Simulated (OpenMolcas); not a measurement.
# Fe²⁺ among point charges: CASSCF levels and susceptibility

How does a field of 6 point charges split the states of Fe²⁺, and what χT follows?

The numbers are computed with OpenMolcas 26.06 (state-averaged CASSCF, spin-orbit coupling by RASSI with atomic mean-field integrals), except any that are marked as measured or tabulated.

1 further run of the same task is left out (it didn't finish).

## 1. The system

- Species: Fe²⁺ (iron, Z = 26, 24 electrons)
- Basis: ANO-RCC-VDZP [5s4p2d1f], 34 functions
- Scalar Hamiltonian: DKH2, point nucleus
- Inactive shells: 1s 2s 2p 3s 3p
- Active space: 6 electrons in 5 orbitals (3d)
- Some configurations of this space: 3d⁶
- Orbitals: optimised for each spin and parity, averaged over all roots

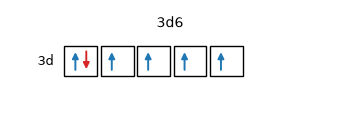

Occupation of the outer shells (arrows by Hund's rule).

The ion sits among 6 point charges of -1.5 e arranged as a tetragonal octahedron (D4h), 1.78 Å from the ion, with the axial distance 1.851 Å. The active orbitals were held to one l.

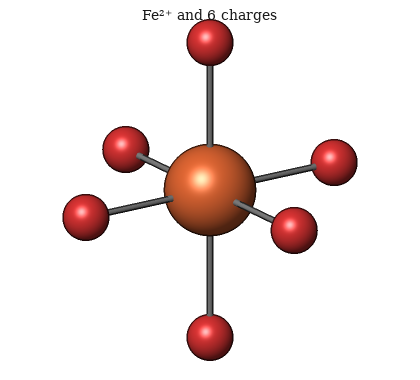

The ion and the point charges (red).

Each step is its own input file, run in one work folder so that later steps find the files of earlier ones. Labels, J, g values, rates, χT and fits are worked out afterwards by a script from the matrices that RASSI stores. The input lists half of the charges; inversion (Group=XYZ) makes the rest.

## 2. GATEWAY and SEWARD: basis and integrals

Contents of a.inp:

```
&GATEWAY
Coord
1

Fe 0.0 0.0 0.0
Basis=ANO-RCC-VDZP
Group=XYZ
NoMove
AngMom=0.0 0.0 0.0
AMFI
XField
3 Angstrom 0
1.780000 0.000000 0.000000 -1.500000
0.000000 1.780000 0.000000 -1.500000
0.000000 0.000000 1.851200 -1.500000
&SEWARD
```

Started as:

```sh
OMP_NUM_THREADS=1 MOLCAS_MEM=1689 MOLCAS_PROJECT=a pymolcas a.inp > a.log
```

What it wrote:

```text
Basis set label: FE.ANO-RCC...5S4P2D1F.

      Electronic valence basis set:
      ------------------
      Associated Effective Charge  26.000000 au
      Associated Actual Charge     26.000000 au
      Nuclear Model: Point charge

      Shell  nPrim  nBasis  Cartesian Spherical Contaminant
         s      21       5        X
         p      15       4        X
         d      10       2                 X
         f       6       1                 X
                  Relativistic Douglas-Kroll-Hess integrals:
                    - DKH order of Hamiltonian: 2
                    - DKH order of Properties : 0
                  Atomic mean-field integrals
```

## 3. Reference wave functions, quintets of even parity, 5 roots

Contents of a.inp:

```
&RASSCF
FileOrb=start.orb
Symmetry=1
Spin=5
nActEl=6 0 0
Inactive=3 6
Ras2=5 0
CIRoot=5 5 1
SDav=5
CIMx=300
Iter=120 100
PrWF=0.3
OrbListing=Nothing
MaxOrb=0
SupSym
1
10 4 5 6 7 8 11 12 13 14 15
0
>>> COPY $Project.JobIph JOB001
```

start.orb holds the contracted functions of the basis, ordered by shell, or the orbitals of the step before.

What it wrote:

```text
Wave function specifications:
      -----------------------------

      Number of closed shell electrons          18
      Number of electrons in active shells       6
      Max number of holes in RAS1 space          0
      Max nr of electrons in RAS3 space          0
      Number of inactive orbitals                9
      Number of active orbitals                  5
      Number of secondary orbitals              20
      Spin quantum number                      2.0
      State symmetry                             1
Orbital specifications:
      -----------------------

      Symmetry species                           1   2
                                                ag  au
      Frozen orbitals                            0   0
      Inactive orbitals                          3   6
      Active orbitals                            5   0
      RAS1 orbitals                              0   0
      RAS2 orbitals                              5   0
      RAS3 orbitals                              0   0
      Secondary orbitals                         7  13
      Deleted orbitals                           0   0
      Number of basis functions                 15  19
      Number of CSFs                             5
      Number of root(s) required                 5
      Iter CI   SX   CI       RASSCF       Energy    max ROT     max BLB   max BLB  Level Ln srch  Step   QN
          iter iter root      energy       change     param      element    value   shift minimum  type update
 Nr of preliminary CI iterations:   1
      Total energies have been shifted. Add                -1000.00 au
        1   1    6    0  -275.77736293    0.00E+00  -1.08E-01*   8  15 1  1.86E-01*  0.00   0.00    SX    NO
        2   1    6    0  -275.79354633   -1.62E-02*  7.72E-02    6  12 2  1.68E-01*  0.00   0.00    SX    NO
        3   1    6    0  -275.79465014   -1.10E-03* -6.71E-02    4  10 2 -1.48E-01*  0.00   0.00    SX    NO
        4   1    6    0  -275.79929215   -4.64E-03*  6.40E-02    6  12 2  1.38E-01*  0.00   0.00    SX    NO
        5   1    6    0  -275.79958024   -2.88E-04* -2.78E-02    6  12 2 -1.31E-01*  0.00   0.51    LS   YES
        6   1    5    0  -275.81607158   -1.65E-02* -4.46E-03    4  10 2 -1.26E-02*  0.00   1.14    QN   YES
        7   1    5    0  -275.81631700   -2.45E-04*  2.92E-04    6  12 2  1.29E-03*  0.00   0.93    QN   YES
        8   1    4    0  -275.81631831   -1.31E-06* -1.68E-05    6  12 2  5.73E-05   0.00   1.01    QN   YES
        9   1    3    0  -275.81631831   -2.99E-09  -3.63E-06    6  12 2  7.58E-06   0.00   1.19    QN   YES
      Convergence after  9 iterations
       10   1    3    0  -275.81631831   -7.50E-11  -3.63E-06    4  10 2 -1.04E-07   0.00   1.19    QN   YES
      Natural orbitals and occupation numbers for root  1
      sym 1:   1.000000   2.000000   1.000000   1.000000   1.000000
      Natural orbitals and occupation numbers for root  2
      sym 1:   1.000000   1.000000   1.000000   2.000000   1.000000
      Natural orbitals and occupation numbers for root  3
      sym 1:   2.000000   1.000000   1.000000   1.000000   1.000000
::    RASSCF root number  1 Total energy:  -1275.83189486
::    RASSCF root number  2 Total energy:  -1275.83189486
::    RASSCF root number  3 Total energy:  -1275.82754356
::    RASSCF root number  4 Total energy:  -1275.79942562
::    RASSCF root number  5 Total energy:  -1275.79083267
```

## 4. Reference wave functions, triplets of even parity, 45 roots

Contents of a.inp:

```
&RASSCF
FileOrb=start.orb
Symmetry=1
Spin=3
nActEl=6 0 0
Inactive=3 6
Ras2=5 0
CIRoot=45 45 1
SDav=45
CIMx=300
Iter=120 100
PrWF=0.3
OrbListing=Nothing
MaxOrb=0
SupSym
1
10 4 5 6 7 8 11 12 13 14 15
0
>>> COPY $Project.JobIph JOB002
```

What it wrote:

```text
Wave function specifications:
      -----------------------------

      Number of closed shell electrons          18
      Number of electrons in active shells       6
      Max number of holes in RAS1 space          0
      Max nr of electrons in RAS3 space          0
      Number of inactive orbitals                9
      Number of active orbitals                  5
      Number of secondary orbitals              20
      Spin quantum number                      1.0
      State symmetry                             1
Orbital specifications:
      -----------------------

      Symmetry species                           1   2
                                                ag  au
      Frozen orbitals                            0   0
      Inactive orbitals                          3   6
      Active orbitals                            5   0
      RAS1 orbitals                              0   0
      RAS2 orbitals                              5   0
      RAS3 orbitals                              0   0
      Secondary orbitals                         7  13
      Deleted orbitals                           0   0
      Number of basis functions                 15  19
      Number of CSFs                            45
      Number of root(s) required                45
      Iter CI   SX   CI       RASSCF       Energy    max ROT     max BLB   max BLB  Level Ln srch  Step   QN
          iter iter root      energy       change     param      element    value   shift minimum  type update
 Nr of preliminary CI iterations:   1
      Total energies have been shifted. Add                -1000.00 au
        1   1    4    0  -275.66248859    0.00E+00   1.32E-02    8  15 1 -2.08E-02*  0.00   0.00    SX    NO
        2   1    5    0  -275.66281520   -3.27E-04* -9.68E-03    4  12 2 -2.65E-02*  0.00   0.00    SX    NO
        3   1    5    0  -275.66284248   -2.73E-05* -9.96E-03    4  12 2  2.21E-02*  0.00   0.00    SX    NO
        4   1    5    0  -275.66284578   -3.30E-06* -9.78E-03    4  12 2 -2.25E-02*  0.00   0.00    SX    NO
        5   1    5    0  -275.66286387   -1.81E-05*  4.74E-03    4  12 2  2.21E-02*  0.00   0.50    LS   YES
        6   1    4    0  -275.66333412   -4.70E-04* -1.05E-04    6  10 2  5.23E-04*  0.00   1.02    QN   YES
        7   1    3    0  -275.66333437   -2.42E-07* -1.52E-06    6  10 2  5.29E-06   0.00   1.01    QN   YES
        8   1    2    0  -275.66333437   -2.07E-11   1.31E-07    8  15 1 -1.88E-07   0.00   1.03    QN   YES
      Convergence after  8 iterations
        9   1    2    0  -275.66333437    9.09E-13   1.31E-07    7  14 1  2.68E-08   0.00   1.03    QN   YES
      Natural orbitals and occupation numbers for root  1
      sym 1:   1.790372   1.906266   1.174734   0.882376   0.246251
      Natural orbitals and occupation numbers for root  2
      sym 1:   1.790372   1.906266   1.174734   0.246251   0.882376
      Natural orbitals and occupation numbers for root  3
      sym 1:   1.903423   1.051626   0.106514   1.903423   1.035014
::    RASSCF root number  1 Total energy:  -1275.74722299
::    RASSCF root number  2 Total energy:  -1275.74722299
::    RASSCF root number  3 Total energy:  -1275.74515729
::    RASSCF root number  4 Total energy:  -1275.73580957
::    RASSCF root number  5 Total energy:  -1275.73332646
::    RASSCF root number  6 Total energy:  -1275.73332646
::    RASSCF root number  7 Total energy:  -1275.72475627
::    RASSCF root number  8 Total energy:  -1275.72475627
::    RASSCF root number  9 Total energy:  -1275.72456327
::    RASSCF root number 10 Total energy:  -1275.71518870
::    RASSCF root number 11 Total energy:  -1275.71184309
::    RASSCF root number 12 Total energy:  -1275.71090481
::    RASSCF root number 13 Total energy:  -1275.71090481
::    RASSCF root number 14 Total energy:  -1275.71000507
::    RASSCF root number 15 Total energy:  -1275.70975717
::    RASSCF root number 16 Total energy:  -1275.70657311
::    RASSCF root number 17 Total energy:  -1275.70657311
::    RASSCF root number 18 Total energy:  -1275.69384113
::    RASSCF root number 19 Total energy:  -1275.69275099
::    RASSCF root number 20 Total energy:  -1275.69275099
::    RASSCF root number 21 Total energy:  -1275.69226021
::    RASSCF root number 22 Total energy:  -1275.69117176
::    RASSCF root number 23 Total energy:  -1275.69117176
::    RASSCF root number 24 Total energy:  -1275.68611971
::    RASSCF root number 25 Total energy:  -1275.68587288
::    RASSCF root number 26 Total energy:  -1275.68108584
::    RASSCF root number 27 Total energy:  -1275.67334273
::    RASSCF root number 28 Total energy:  -1275.66254385
::    RASSCF root number 29 Total energy:  -1275.66142888
::    RASSCF root number 30 Total energy:  -1275.66142888
```

## 5. CASSCF: singlets of even parity, 50 roots

Contents of a.inp:

```
&RASSCF
FileOrb=start.orb
Symmetry=1
Spin=1
nActEl=6 0 0
Inactive=3 6
Ras2=5 0
CIRoot=50 50 1
SDav=50
CIMx=300
Iter=120 100
PrWF=0.3
OrbListing=Nothing
MaxOrb=0
SupSym
1
10 4 5 6 7 8 11 12 13 14 15
0
>>> COPY $Project.JobIph JOB003
```

Started as:

```sh
OMP_NUM_THREADS=1 MOLCAS_MEM=1689 MOLCAS_PROJECT=a pymolcas a.inp > a.log
```

What it wrote:

```text
Wave function specifications:
      -----------------------------

      Number of closed shell electrons          18
      Number of electrons in active shells       6
      Max number of holes in RAS1 space          0
      Max nr of electrons in RAS3 space          0
      Number of inactive orbitals                9
      Number of active orbitals                  5
      Number of secondary orbitals              20
      Spin quantum number                      0.0
      State symmetry                             1
Orbital specifications:
      -----------------------

      Symmetry species                           1   2
                                                ag  au
      Frozen orbitals                            0   0
      Inactive orbitals                          3   6
      Active orbitals                            5   0
      RAS1 orbitals                              0   0
      RAS2 orbitals                              5   0
      RAS3 orbitals                              0   0
      Secondary orbitals                         7  13
      Deleted orbitals                           0   0
      Number of basis functions                 15  19
      Number of CSFs                            50
      Number of root(s) required                50
      Iter CI   SX   CI       RASSCF       Energy    max ROT     max BLB   max BLB  Level Ln srch  Step   QN
          iter iter root      energy       change     param      element    value   shift minimum  type update
 Nr of preliminary CI iterations:   1
      Total energies have been shifted. Add                -1000.00 au
        1   1    4    0  -275.58726305    0.00E+00  -5.15E-03    5  11 1  7.14E-03*  0.00   0.00    SX    NO
        2   1    5    0  -275.58734312   -8.01E-05*  4.13E-03    4  12 2 -1.31E-02*  0.00   0.00    SX    NO
        3   1    5    0  -275.58734759   -4.47E-06* -4.27E-03    4  12 2  1.11E-02*  0.00   0.00    SX    NO
        4   1    5    0  -275.58734815   -5.61E-07* -4.21E-03    4  12 2 -1.13E-02*  0.00   0.00    SX    NO
        5   1    5    0  -275.58735050   -2.35E-06* -2.07E-03    4  12 2  1.12E-02*  0.00   0.50    LS   YES
        6   1    4    0  -275.58747164   -1.21E-04*  2.47E-05    4  12 2  1.21E-04*  0.00   1.01    QN   YES
        7   1    3    0  -275.58747166   -1.65E-08*  4.51E-07    4   9 2  1.60E-06   0.00   1.01    QN   YES
        8   1    2    0  -275.58747166   -4.77E-12  -6.28E-08    4  12 2 -3.52E-07   0.00   1.20    QN   YES
      Convergence after  8 iterations
        9   1    2    0  -275.58747166    2.27E-13  -6.28E-08    5  11 2  9.81E-09   0.00   1.20    QN   YES
      Natural orbitals and occupation numbers for root  1
      sym 1:   1.934534   1.934534   0.107201   1.931288   0.092443
      Natural orbitals and occupation numbers for root  2
      sym 1:   1.960590   1.005017   1.001420   1.947817   0.085155
      Natural orbitals and occupation numbers for root  3
      sym 1:   1.005017   1.960590   0.085155   1.947817   1.001420
::    RASSCF root number  1 Total energy:  -1275.71941078
::    RASSCF root number  2 Total energy:  -1275.70098655
::    RASSCF root number  3 Total energy:  -1275.70098655
::    RASSCF root number  4 Total energy:  -1275.69952387
::    RASSCF root number  5 Total energy:  -1275.68187876
::    RASSCF root number  6 Total energy:  -1275.68187876
::    RASSCF root number  7 Total energy:  -1275.68089706
::    RASSCF root number  8 Total energy:  -1275.67425249
::    RASSCF root number  9 Total energy:  -1275.66880818
::    RASSCF root number 10 Total energy:  -1275.66755449
::    RASSCF root number 11 Total energy:  -1275.66384512
::    RASSCF root number 12 Total energy:  -1275.65999181
::    RASSCF root number 13 Total energy:  -1275.65999181
::    RASSCF root number 14 Total energy:  -1275.65806798
::    RASSCF root number 15 Total energy:  -1275.65647282
::    RASSCF root number 16 Total energy:  -1275.65606500
::    RASSCF root number 17 Total energy:  -1275.65606500
::    RASSCF root number 18 Total energy:  -1275.64260260
::    RASSCF root number 19 Total energy:  -1275.64234512
::    RASSCF root number 20 Total energy:  -1275.63797599
::    RASSCF root number 21 Total energy:  -1275.63738066
::    RASSCF root number 22 Total energy:  -1275.63738066
::    RASSCF root number 23 Total energy:  -1275.63171427
::    RASSCF root number 24 Total energy:  -1275.62761569
::    RASSCF root number 25 Total energy:  -1275.62761569
::    RASSCF root number 26 Total energy:  -1275.61933130
::    RASSCF root number 27 Total energy:  -1275.60424492
::    RASSCF root number 28 Total energy:  -1275.60141973
::    RASSCF root number 29 Total energy:  -1275.59160708
::    RASSCF root number 30 Total energy:  -1275.58727028
```

(Part 1 of 2 ends here.)

The OpenMolcas run behind this took 19 s (wall time) on one thread of Arm Neoverse V2. The host was shared, so the time is rough.
